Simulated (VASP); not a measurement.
# GdPd₃: density of states by element and shell

GdPd₃ in the cubic space group Pm3̄m, a = 4.042 Å. Computed with LDA+U in VASP (7 × 7 × 7 k-points). An effective U acts on Gd f (5 eV). Moments: Gd 6.9 μB, half of them up and half down, so that they cancel; whether another order lies lower isn't shown here. The curves are smoothed (Gaussian, σ = 0.1 eV). Projections count the spheres around the atoms, so they don't add up to the total; percentages are shares of the projected part. Zero is the Fermi level.

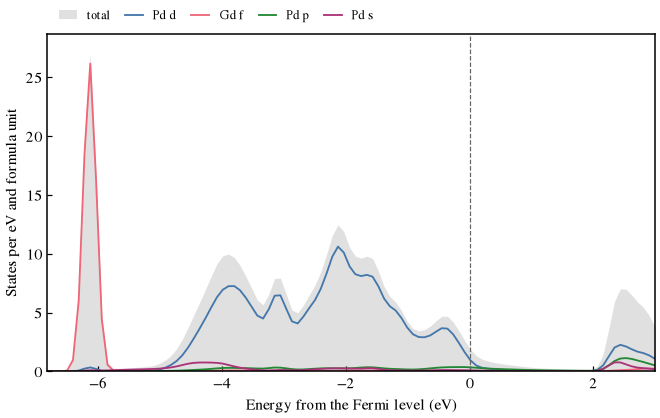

At the Fermi level lie 2.0 states per eV and formula unit, mainly Pd d (71 %) with Pd p (22 %). That is read off the smoothed curve; the run's unsmoothed value, 1.7, hangs more on the mesh. The tallest filled peak in the plot stands near −6.1 eV and is almost purely Gd f (98 %).

The cell's volume is 3 % below the measured one.

Measured cost: 2.1 min on 8 MPI ranks of Intel Xeon Platinum 8259CL at 2.50GHz (Skylake/Cascade Lake), shared host (VASP, SCF and DOS, LDA+U, spin-polarised, GdPd3, 8 atoms, k-mesh 7×7×7, cutoff 450 eV).
